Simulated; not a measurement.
# Ca3TiS (model structure): optical spectrum from first principles

What colour and refractive index does Ca3TiS (model structure) have at this level of theory? The structure is a model built here, which may or may not match a known phase. It was built so: All O replaced by S and Sn replaced by Ti in the Pm-3m structure of Ca3SnO.

Calculated with an electronic-structure code; DFT, PBE, plane-wave PAW, default files, scalar-relativistic, independent-particle optical response without local fields.

## 1. The structure

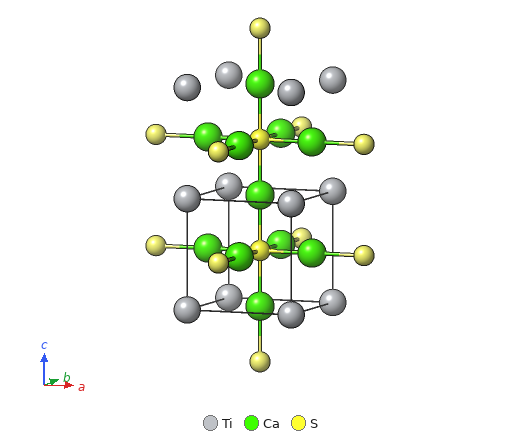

Start, viewed slightly off an axis; titanium light grey, calcium green, sulfur yellow. 1×1×2 cells are drawn. Some periodic images of atoms are drawn too.

Coordinates:

```cif
data_structure
_symmetry_space_group_name_H-M 'P 1'
_symmetry_Int_Tables_number 1
_cell_length_a 5.1901
_cell_length_b 5.1901
_cell_length_c 5.1901
_cell_angle_alpha 90.000
_cell_angle_beta 90.000
_cell_angle_gamma 90.000
_cell_volume 139.81
loop_
_atom_site_label
_atom_site_type_symbol
_atom_site_fract_x
_atom_site_fract_y
_atom_site_fract_z
_atom_site_occupancy
Ti1 Ti 0.00000 0.00000 0.00000 1
Ca2 Ca 0.50000 0.50000 0.00000 1
Ca3 Ca 0.50000 0.00000 0.50000 1
Ca4 Ca 0.00000 0.50000 0.50000 1
S5 S 0.50000 0.50000 0.50000 1
```

## 2. Relaxation

The structure was built or cut out here, so it is relaxed before any spectrum is computed.

This step: DFT, PBE, plane-wave PAW, default files, scalar-relativistic, relaxation.

Input file input.yaml:

```yaml
crystal:
  lattice:
    - [5.19012005, 0.0, 0.0]
    - [0.0, 5.19012005, 0.0]
    - [0.0, 0.0, 5.19012005]
  atoms:
    - { symbol: Ti, position: [0.0, 0.0, 0.0] }
    - { symbol: Ca, position: [0.5, 0.5, 0.0] }
    - { symbol: Ca, position: [0.5, 0.0, 0.5] }
    - { symbol: Ca, position: [0.0, 0.5, 0.5] }
    - { symbol: S, position: [0.5, 0.5, 0.5] }
kpoints:
  mp_grid: { grid: [5, 5, 5] }
scf:
  occupations: { method: fermi_dirac, width: 0.05 }
hamiltonian:
  xc: pbe
  pseudopotentials: { kind: paw }
output:
  forces: true
  stress: true
relax:
  f_tol: 0.02
  max_steps: 50
  cell: {}
```

Launch:

```
> dft run input.yaml --threads 2 --pin off --max-ram 5120MiB --backend cpu --events-out ev --progress --plain --runs-dir out
```

Numbers of over 12 decimals in the logs are rounded to 6 here.

The log of the run:

```text
Engine: dft, aarch64-unknown-linux-gnu
Pseudopotentials: kind: paw
Pseudopotential: Ti, paw, valence charge 12, recommended cutoff 420 eV (normal), Ti.paw
Pseudopotential: Ca, paw, valence charge 10, recommended cutoff 420 eV (normal), Ca.paw
Pseudopotential: S, paw, valence charge 6, recommended cutoff 420 eV (normal), S.paw
Functional definition: PBE
  parameter kappa = 0.804
  parameter beta = 0.066725
  exchange = pbe_x(kappa = kappa, mu = beta*pi^2/3)
  correlation = pbe_c(beta = beta)
Crystal: 5 atoms, lattice volume = 139.808 Å³
Basis set: ecut = 420 eV, 2777 PW (Γ), exchange–correlation on 72×72×72 points (8 copies of the dense FFT grid, shifted against one another)
Bands: 29, of which v1, the nominal top of the filled ones, is band 24 counted from 1 (23 counted from 0)
Symmetry: 48 space group operations
Space group: Pm-3m (ITA 221), of the structure as read, at distance tolerance 5.2e-5 Å
k-points: 10 of 125
Non-local potential: Ti, projectors of the file, l = 0: 3, l = 1: 2, l = 2: 3, l = 3: 1
Non-local potential: Ca, projectors of the file, l = 0: 3, l = 1: 2, l = 2: 2
Non-local potential: S, projectors of the file, l = 0: 2, l = 1: 2, l = 2: 2
PAW form: soft (Blöchl's): semilocal exchange-correlation on the pseudo side does not see the compensation charge
PAW one-centre angular grid: Ti, 590 points (default); XC on 64 Gauss nodes
PAW one-centre angular grid: Ca, 110 points (default); XC on 64 Gauss nodes
PAW one-centre angular grid: S, 110 points (default); XC on 64 Gauss nodes
Initial density: superposition of atomic densities (neutral atoms: chi_scale 0, normalization atom), corrected by the library's trained network
Initial wavefunctions: pseudopotential atomic-orbital guess
Functional: x = pbe(κ = 0.804, μ = 0.219515), c = pbe(β = 0.066725)
SCF iter   1: F=—  HF=-8853.130369 eV  |F-HF|=—  |Δ(HF+E_count)|=         —  Δρ=9.98e-3  dr2=1.66e-1  ethr=1.77e-3  ⟨swp⟩=7.2  Hψ=1473  notcnv=0
preconditioner: auto → Kerker (q_TF=auto, 2.283 Å⁻¹)  [metal: Δε(μ)=0.029 eV  Ē_g=2.897 eV  σ=0.050 eV  W_gap=0.14  n_scr=26 (ndim 8)  ℏωp=11.8 eV  f_vac=0.000  D(μ)=16.87/eV (n_scr^D=250)]
SCF iter   2: F=—  HF=-8853.120903 eV  |F-HF|=—  |Δ(HF+E_count)|=   9.47e-3  Δρ=5.41e-3  dr2=4.78e-2  ethr=3.46e-4  ⟨swp⟩=1.5  Hψ=377  notcnv=0
SCF iter   3: F=—  HF=-8853.117317 eV  |F-HF|=—  |Δ(HF+E_count)|=   3.59e-3  Δρ=1.30e-3  dr2=5.84e-3  ethr=9.96e-5  ⟨swp⟩=2.0  Hψ=357  notcnv=0
SCF iter   4: F=—  HF=-8853.116148 eV  |F-HF|=—  |Δ(HF+E_count)|=   1.17e-3  Δρ=4.31e-4  dr2=4.03e-4  ethr=1.22e-5  ⟨swp⟩=2.0  Hψ=367  notcnv=0
SCF iter   5: F=—  HF=-8853.116058 eV  |F-HF|=—  |Δ(HF+E_count)|=   9.02e-5  Δρ=1.72e-4  dr2=3.53e-5  ethr=8.41e-7  ⟨swp⟩=2.0  Hψ=352  notcnv=0
SCF iter   6: F=—  HF=-8853.115833 eV  |F-HF|=—  |Δ(HF+E_count)|=   2.25e-4  Δρ=3.26e-5  dr2=3.81e-6  ethr=7.36e-8  ⟨swp⟩=2.2  Hψ=420  notcnv=0
SCF iter   7: F=—  HF=-8853.115833 eV  |F-HF|=—  |Δ(HF+E_count)|=   1.87e-7  Δρ=1.06e-5  dr2=2.03e-7  ethr=7.94e-9  ⟨swp⟩=2.0  Hψ=365  notcnv=0
SCF iter   8: F=-8853.115833 eV  HF=-8853.115833 eV  |F-HF|=6.04e-9  |Δ(HF+E_count)|=   2.07e-8  Δρ=3.43e-6  dr2=2.09e-8  ethr=2.08e-10  ⟨swp⟩=4.1  Hψ=993  notcnv=0
SCF 1 converged in 8 iterations: F = -8853.115833 eV  dr2 = 2.09e-8
  greatest PAW one-centre occupation: 0.999 electrons in one spin orbital (limit 2), on the Ti atom at site 0 (counted from 0), in its partial waves of l = 0
relax step   1: F+E_penalty+E_count = -8853.11583293 eV  Δ(F+E_penalty+E_count) = +0.000e0 eV  max|allowed force component| = 2.601e-29 eV/Å  Δτ_max = 0.0000 Å  P = +5.220 GPa  Ω = 139.808 Å³  (8 SCF iters, dr2 threshold 1.00e-7 eV, accepted)
Crystal: 5 atoms, lattice volume = 157.355 Å³
Basis set: ecut = 420 eV, 3071 PW (Γ), exchange–correlation on 72×72×72 points (8 copies of the dense FFT grid, shifted against one another)
Initial density: handed on by an earlier stage of this run
Initial wavefunctions: those handed on with the density
iter 1 solved again at ethr=1.90e-3 eV; its pass at ethr=3.10e-3 eV (dr2=9.11e-1 eV) is discarded
SCF iter   1: F=—  HF=-8853.440090 eV  |F-HF|=—  |Δ(HF+E_count)|=         —  Δρ=1.61e-2  dr2=9.38e-1  ethr=1.90e-3  ⟨swp⟩=1.0  Hψ=1584  notcnv=0
preconditioner: auto → Kerker (q_TF=auto, 2.238 Å⁻¹)  [metal: Δε(μ)=0.021 eV  Ē_g=2.743 eV  σ=0.050 eV  W_gap=0.10  n_scr=26 (ndim 8)  ℏωp=11.1 eV  f_vac=0.000  D(μ)=20.22/eV (n_scr^D=304)]
SCF iter   2: F=—  HF=-8853.393167 eV  |F-HF|=—  |Δ(HF+E_count)|=   4.69e-2  Δρ=6.50e-3  dr2=1.80e-1  ethr=1.90e-3  ⟨swp⟩=2.0  Hψ=322  notcnv=0
SCF iter   3: F=—  HF=-8853.380817 eV  |F-HF|=—  |Δ(HF+E_count)|=   1.23e-2  Δρ=9.67e-4  dr2=5.25e-3  ethr=3.75e-4  ⟨swp⟩=2.0  Hψ=352  notcnv=0
SCF iter   4: F=—  HF=-8853.380355 eV  |F-HF|=—  |Δ(HF+E_count)|=   4.62e-4  Δρ=5.37e-4  dr2=9.01e-4  ethr=1.09e-5  ⟨swp⟩=2.0  Hψ=341  notcnv=0
SCF iter   5: F=—  HF=-8853.380284 eV  |F-HF|=—  |Δ(HF+E_count)|=   7.10e-5  Δρ=7.69e-5  dr2=2.46e-5  ethr=1.88e-6  ⟨swp⟩=2.0  Hψ=332  notcnv=0
SCF iter   6: F=—  HF=-8853.380053 eV  |F-HF|=—  |Δ(HF+E_count)|=   2.31e-4  Δρ=2.24e-5  dr2=1.01e-6  ethr=5.12e-8  ⟨swp⟩=2.2  Hψ=489  notcnv=0
SCF iter   7: F=-8853.380053 eV  HF=-8853.380053 eV  |F-HF|=6.13e-8  |Δ(HF+E_count)|=   2.81e-7  Δρ=4.95e-6  dr2=1.14e-7  ethr=1.04e-9  ⟨swp⟩=4.0  Hψ=938  notcnv=0
SCF 2 converged in 7 iterations: F = -8853.380053 eV  dr2 = 1.14e-7
relax step   2: F+E_penalty+E_count = -8853.38005308 eV  Δ(F+E_penalty+E_count) = -2.642e-1 eV  max|allowed force component| = 6.153e-30 eV/Å  Δτ_max = 0.0000 Å  P = +0.082 GPa  Ω = 157.355 Å³  energy of the carried Pulay correction = -6.568e-4 eV  (7 SCF iters, dr2 threshold 5.00e-7 eV, accepted)
Crystal: 5 atoms, lattice volume = 157.668 Å³
iter 1 solved again at ethr=3.73e-7 eV; its pass at ethr=3.10e-3 eV (dr2=1.79e-4 eV) is discarded
SCF iter   1: F=—  HF=-8853.380371 eV  |F-HF|=—  |Δ(HF+E_count)|=         —  Δρ=2.41e-4  dr2=2.16e-4  ethr=3.73e-7  ⟨swp⟩=2.3  Hψ=1476  notcnv=0
preconditioner: auto → Kerker (q_TF=auto, 2.238 Å⁻¹)  [metal: Δε(μ)=0.020 eV  Ē_g=2.837 eV  σ=0.050 eV  W_gap=0.10  n_scr=26 (ndim 8)  ℏωp=11.1 eV  f_vac=0.000  D(μ)=18.21/eV (n_scr^D=250)]
SCF iter   2: F=—  HF=-8853.380359 eV  |F-HF|=—  |Δ(HF+E_count)|=   1.27e-5  Δρ=8.00e-5  dr2=2.93e-5  ethr=3.73e-7  ⟨swp⟩=2.0  Hψ=312  notcnv=0
SCF iter   3: F=—  HF=-8853.380133 eV  |F-HF|=—  |Δ(HF+E_count)|=   2.25e-4  Δρ=1.75e-5  dr2=9.23e-7  ethr=6.10e-8  ⟨swp⟩=2.1  Hψ=376  notcnv=0
SCF iter   4: F=—  HF=-8853.380134 eV  |F-HF|=—  |Δ(HF+E_count)|=   3.07e-7  Δρ=4.81e-6  dr2=7.98e-8  ethr=1.92e-9  ⟨swp⟩=2.1  Hψ=371  notcnv=0
iter 5 did not close the SCF: its close was put off for the readings that it lacked (scf_convergence_deferred on its scf_iter line)
SCF iter   5: F=-8853.380134 eV  HF=-8853.380134 eV  |F-HF|=2.29e-9  |Δ(HF+E_count)|=   7.61e-9  Δρ=1.34e-6  dr2=6.03e-9  ethr=1.66e-10  ⟨swp⟩=3.1  Hψ=542  notcnv=0
SCF iter   6: F=-8853.380134 eV  HF=-8853.380134 eV  |F-HF|=4.37e-11  |Δ(HF+E_count)|=  3.80e-10  Δρ=4.81e-7  dr2=4.87e-10  ethr=1.26e-11  ⟨swp⟩=2.2  Hψ=934  notcnv=0
SCF 3 converged in 6 iterations: F = -8853.380134 eV  dr2 = 4.87e-10
relax step   3: F+E_penalty+E_count = -8853.38013356 eV  Δ(F+E_penalty+E_count) = -8.048e-5 eV  max|allowed force component| = 1.057e-29 eV/Å  Δτ_max = 0.0000 Å  P = +0.012 GPa  Ω = 157.668 Å³  energy of the carried Pulay correction = -6.679e-4 eV  (6 SCF iters, dr2 threshold 1.66e-8 eV, accepted)
Basis set: ecut = 420 eV, 3071 PW (Γ), exchange–correlation on 80×80×80 points (8 copies of the dense FFT grid, shifted against one another)
Initial wavefunctions: pseudopotential atomic-orbital guess (no wavefunctions were taken with the density)
iter 1 solved again at ethr=3.28e-6 eV; its pass at ethr=3.10e-3 eV (dr2=1.58e-3 eV) is discarded
SCF iter   1: F=—  HF=-8853.380695 eV  |F-HF|=—  |Δ(HF+E_count)|=         —  Δρ=1.87e-4  dr2=3.06e-6  ethr=3.28e-6  ⟨swp⟩=2.8  Hψ=1955  notcnv=0
eigensolver tolerance schedule: the retry pair's looser diagonalisation over-reported the residual by 513.35 of it (diagonalisation noise at 1.19 of the residual, at the tolerance the schedule requests for it); recorded, not acted on — ethr = c·dr2/N_el stays at c = 1.0e-1
preconditioner: auto → Kerker (q_TF=auto, 2.238 Å⁻¹)  [metal: Δε(μ)=0.021 eV  Ē_g=2.839 eV  σ=0.050 eV  W_gap=0.10  n_scr=26 (ndim 8)  ℏωp=11.1 eV  f_vac=0.000  D(μ)=18.19/eV (n_scr^D=250)]
SCF iter   2: F=—  HF=-8853.380989 eV  |F-HF|=—  |Δ(HF+E_count)|=   2.94e-4  Δρ=9.53e-5  dr2=8.73e-7  ethr=6.38e-9  ⟨swp⟩=2.5  Hψ=547  notcnv=0
SCF iter   3: F=—  HF=-8853.381073 eV  |F-HF|=—  |Δ(HF+E_count)|=   8.42e-5  Δρ=1.89e-5  dr2=5.78e-8  ethr=1.82e-9  ⟨swp⟩=2.0  Hψ=532  notcnv=0
SCF iter   4: F=—  HF=-8853.381077 eV  |F-HF|=—  |Δ(HF+E_count)|=   3.17e-6  Δρ=8.54e-7  dr2=4.97e-10  ethr=1.20e-10  ⟨swp⟩=2.0  Hψ=316  notcnv=0
SCF iter   5: F=—  HF=-8853.381077 eV  |F-HF|=—  |Δ(HF+E_count)|=   4.12e-9  Δρ=1.79e-7  dr2=1.57e-10  ethr=1.04e-12  ⟨swp⟩=2.0  Hψ=383  notcnv=0
SCF iter   6: F=-8853.381077 eV  HF=-8853.381077 eV  |F-HF|=9.09e-12  |Δ(HF+E_count)|=  1.82e-12  Δρ=5.32e-8  dr2=1.43e-11  ethr=1.00e-12  ⟨swp⟩=4.0  Hψ=931  notcnv=0
SCF 4 converged in 6 iterations: F = -8853.381077 eV  dr2 = 1.43e-11
relax step   4: F+E_penalty+E_count = -8853.38107654 eV  Δ(F+E_penalty+E_count) = -9.430e-4 eV  max|allowed force component| = 6.127e-30 eV/Å  Δτ_max = 0.0000 Å  P = +0.022 GPa  Ω = 157.668 Å³  stress off target by 2.19e-2 GPa  SCF on the basis re-selected at this cell (its energy is not comparable with the rows above)  (6 SCF iters)
basis re-selected at this cell: Δ(F+E_penalty+E_count) = -9.430e-4 eV, ΔP = +0.010 GPa vs the last step (what re-selecting the basis moved, of the pressure what is left beyond the Pulay correction that the steps carried, after the strain that the cell walked since its last selection, with what the two solves' SCF thresholds leave and, on support functions, any second-order correction that the steps lacked; it is no measure of the basis error at this ecutwfc). The dense FFT grid was sized anew with the basis: this SCF ran on 40×40×40 points, the steps before it on 36×36×36, so part of this shift can come from that change (see relax.cell in the input reference). [rest of the remark cut]
SCF converged after 6 iterations
Free energy (F): -8853.381077 eV
Harris-Foulkes:  -8853.381077 eV  (|F-HF|=9.09e-12)
Internal energy: -8853.241347 eV  (E = F + TS)
E sigma→0 (E₀):  -8853.311212 eV
Entropy (-TS):   -0.139730 eV (-27.946 meV/atom)
Fermi energy:    6.244839 eV
--- Per-component energies (eV) ---
  E_band       = -730.356600
  E_kinetic    = 1208.532583
  E_local      = -3771.664323  (includes V_loc(G=0)·N_el)
  E_nonlocal   = 230.836659
  E_hartree    = 1345.018525
  E_xc         = -602.586285
  E_vxc        = -717.885574  (∫ρ·V_xc dr)
  E_paw        = -4223.640687  (= ΣΔE_a)
  E_vpaw       = -370.213065  (= ΣTr[D̂ρ^β])
  E_aug_tail   = 0.000109  (compensation charges beyond the density's cutoff)
  E_ewald      = -3039.737928
  E_smearing   = -0.139730  (= −TS)
  E_closure    = -0.000000  (closes the sum)
  Σ components = -8853.381077   (vs F -8853.381077, Δ=0.00e0)
--- Forces (eV/Å), atoms counted from 1 ---
  atom   1  Ti    -0.00000000     0.00000000    -0.00000000
  atom   2  Ca    -0.00000000    -0.00000000     0.00000000
  atom   3  Ca    -0.00000000     0.00000000     0.00000000
  atom   4  Ca     0.00000000    -0.00000000     0.00000000
  atom   5  S      0.00000000     0.00000000     0.00000000
  max |Σ_I F_I| component: 1.67e-29 eV/Å
--- Stress (GPa, compression-positive) ---
        0.021879       0.000000      -0.000000
        0.000000       0.021879       0.000000
       -0.000000       0.000000       0.021879
  P = ⅓ Tr σ = 0.0219 GPa (0.219 kbar)
--- Relaxed structure (3 steps of the walk, 3 accepted, 1 SCFs on fresh bases) ---
  F+E_penalty+E_count = -8853.38107654 eV   max|allowed force component| = 6.127e-30 eV/Å   (the final SCF, on the basis selected at the relaxed cell)
  cell:  # Å, volume = 157.6684 Å³
    - [5.402336, 0, 0]
    - [0, 5.402336, 0.0]
    - [0, 0.0, 5.402336]
  atoms:
    - { symbol: Ti, position: [0, 0, 0] }
    - { symbol: Ca, position: [0.5, 0.5, 0] }
    - { symbol: Ca, position: [0.5, 0, 0.5] }
    - { symbol: Ca, position: [0, 0.5, 0.5] }
    - { symbol: S, position: [0.5, 0.5, 0.5] }
```

Elapsed: 4.6 s, on 2 threads of Arm Neoverse V2, shared host; peak memory 0.42 GiB; 8.8 s of CPU time.

Relaxation path:

```csv
step,energy less that of the first step (eV),largest force component (eV/Å),pressure (GPa),volume (Å³)
1,0.0000,0.0000,5.22,139.81
2,-0.2642,0.0000,0.08,157.35
3,-0.2643,0.0000,0.01,157.67
4*,-0.2652,0.0000,0.02,157.67
```

Relaxation steps marked * repeat the geometry before them on a plane-wave basis chosen anew for their cell, so energy and pressure can jump there.

The run keeps the 48 symmetry operations that it works with, so distortions that break them were not tested.

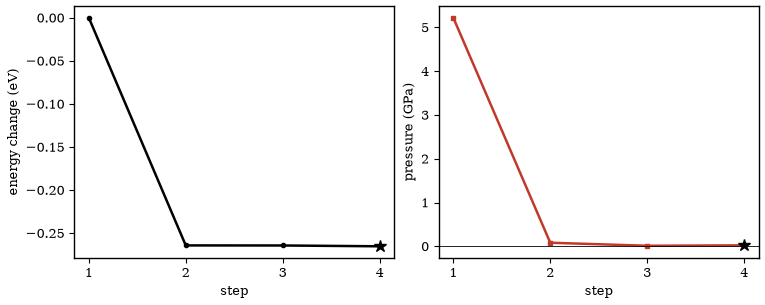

Energy and pressure along the relaxation. Stars mark steps on a basis chosen anew.

```csv
"conventional cell, symmetrised",before,after,change
a (Å),5.190,5.402,+4.1 %
b (Å),5.190,5.402,+4.1 %
c (Å),5.190,5.402,+4.1 %
volume (Å³/atom),27.96,31.53,+12.8 %
```

Final coordinates:

```xyz
5
Lattice="5.4023 0.0000 0.0000 0.0000 5.4023 0.0000 0.0000 0.0000 5.4023" Properties=species:S:1:pos:R:3 pbc="T T T"
Ti    0.0000    0.0000    0.0000
Ca    2.7012    2.7012    0.0000
Ca    2.7012    0.0000    2.7012
Ca    0.0000    2.7012    2.7012
S     2.7012    2.7012    2.7012
```

The relaxation ends with a pressure of 0.02 GPa.

## 3. Ground state and bands

First the ground state: is it a metal or has it a gap?

This step: DFT, PBE, plane-wave PAW, default files, scalar-relativistic, ground state.

Input file input.yaml:

```yaml
crystal:
  lattice:
    - [5.402335517, 0.0, 0.0]
    - [0.0, 5.402335517, 0.0]
    - [0.0, 0.0, 5.402335517]
  atoms:
    - { symbol: Ti, position: [0.0, 0.0, 0.0] }
    - { symbol: Ca, position: [0.5, 0.5, 0.0] }
    - { symbol: Ca, position: [0.5, 0.0, 0.5] }
    - { symbol: Ca, position: [0.0, 0.5, 0.5] }
    - { symbol: S, position: [0.5, 0.5, 0.5] }
kpoints:
  mp_grid: { grid: [4, 4, 4] }
  band_path:
    path:
      - [[0.0, 0.0, 0.0], [0.0, 0.5, 0.0], [0.5, 0.5, 0.0], [0.0, 0.0, 0.0], [0.5, 0.5, 0.5], [0.0, 0.5, 0.0]]
      - [[0.5, 0.5, 0.0], [0.5, 0.5, 0.5]]
    npoints: 11
scf:
  occupations: { method: fermi_dirac, width: 0.05 }
  n_extra_bands: 9
hamiltonian:
  xc: pbe
  pseudopotentials: { kind: paw }
output:
  forces: true
  stress: true
  populations: true
  write_bands: true
```

The log of the run:

```text
[...]
Crystal: 5 atoms, lattice volume = 157.668 Å³
Basis set: ecut = 420 eV, 3071 PW (Γ), exchange–correlation on 80×80×80 points (8 copies of the dense FFT grid, shifted against one another)
Bands: 33, of which v1, the nominal top of the filled ones, is band 24 counted from 1 (23 counted from 0)
Symmetry: 48 space group operations
[...]
k-points: 10 of 64
[...]
SCF iter   1: F=—  HF=-8853.383564 eV  |F-HF|=—  |Δ(HF+E_count)|=         —  Δρ=8.99e-3  dr2=1.11e-1  ethr=1.77e-3  ⟨swp⟩=10.3  Hψ=1929  notcnv=0
[...]
SCF iter   8: F=-8853.376107 eV  HF=-8853.376107 eV  |F-HF|=2.66e-8  |Δ(HF+E_count)|=   7.88e-8  Δρ=5.32e-6  dr2=6.69e-8  ethr=2.08e-10  ⟨swp⟩=5.8  Hψ=1494  notcnv=0
SCF 1 converged in 8 iterations: F = -8853.376107 eV  dr2 = 6.69e-8
[...]
NSCF: frozen V_eff on 68 k-points
SCF converged after 8 iterations
Free energy (F): -8853.376107 eV
[...]
Internal energy: -8853.240305 eV  (E = F + TS)
E sigma→0 (E₀):  -8853.308206 eV
Entropy (-TS):   -0.135802 eV (-27.160 meV/atom)
Fermi energy:    6.233085 eV
[...]
--- Stress (GPa, compression-positive) ---
        0.026652       0.000000       0.000000
       -0.000000       0.026652       0.000000
        0.000000       0.000000       0.026652
  P = ⅓ Tr σ = 0.0267 GPa (0.267 kbar)
--- Band table (eV; the first three rows and the last of 10) ---
  k-point 0: bands = [... 20 lower, 2.8679, 5.6118, 5.6118, 6.1315, 6.1315, 6.1315, 7.6143, 7.6143, ... 5 higher]
  k-point 1: bands = [... 20 lower, 3.3992, 5.5502, 5.7858, 6.2541, 6.2798, 6.2798, 7.1105, 7.2488, ... 5 higher]
  k-point 2: bands = [... 20 lower, 4.1967, 4.7971, 5.9831, 6.4180, 6.5438, 6.5438, 6.7290, 6.8489, ... 5 higher]
  k-point 9: bands = [... 20 lower, 4.9027, 6.0787, 6.0787, 6.0787, 6.1509, 6.1509, 6.1509, 6.7338, ... 5 higher]
--- Löwdin populations: 5 sites ---
  site symbol       q [e]
     0     Ti     12.1414
     1     Ca      8.9038
     2     Ca      8.9038
     3     Ca      8.9038
     4      S      7.3838
  spilling = 0.036741 (of n_electrons = 48.000000)
```

Elapsed: 5.3 s, on 2 threads; peak memory 0.47 GiB.

Numbers from this step:

```
free energy         : -8853.3761 eV
Fermi energy        : 6.233 eV
electrons           : 48
symmetry operations : 48
pressure            : 0.02665 GPa
volume              : 157.7 Å³
gap on the path     : 0 eV
```

There are states at the Fermi level within the smearing, so the occupations stay smeared and the carriers get a Drude term. The cell is left with a pressure of 0.0 GPa after its relaxation.

The electronic bands at the labelled points (eV, zero at the Fermi level; # counts the bands kept):

```csv
point,#4,#5,#6,#7,#8,#9,#10,#11
Γ,-3.37,-0.62,-0.62,-0.10,-0.10,-0.10,1.38,1.38
X,-2.04,-1.44,-0.25,0.18,0.31,0.31,0.50,0.62
M,-1.78,-0.41,-0.41,-0.31,0.05,0.05,0.25,0.57
Γ,-3.37,-0.62,-0.62,-0.10,-0.10,-0.10,1.38,1.38
R,-1.33,-0.15,-0.15,-0.15,-0.08,-0.08,-0.08,0.50
X,-2.04,-1.44,-0.25,0.18,0.31,0.31,0.50,0.62
jump to M,-1.78,-0.41,-0.41,-0.31,0.05,0.05,0.25,0.57
R,-1.33,-0.15,-0.15,-0.15,-0.08,-0.08,-0.08,0.50
```

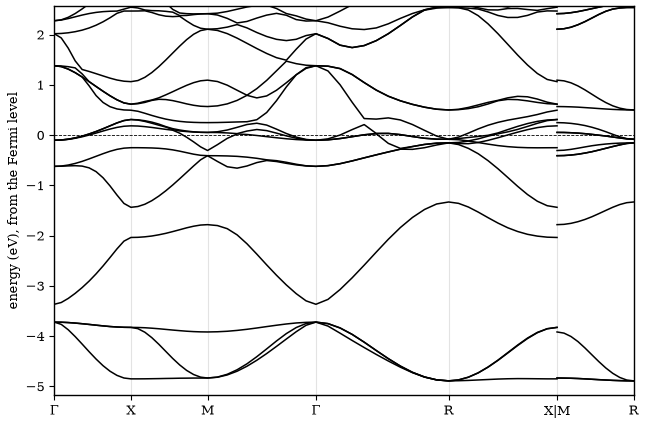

Electronic bands along the path.

(Part 1 of 2 ends here.)

[Logs are printed without paths, hosts, clocks, repeated set-up lines and the standing remarks that a program may print on its own settings, such as how far it seeks lower states.]

[Hosts, paths, dates, database ids (printed as entryN), source tags and the programs' standing remarks are cut or masked in the printed files.]
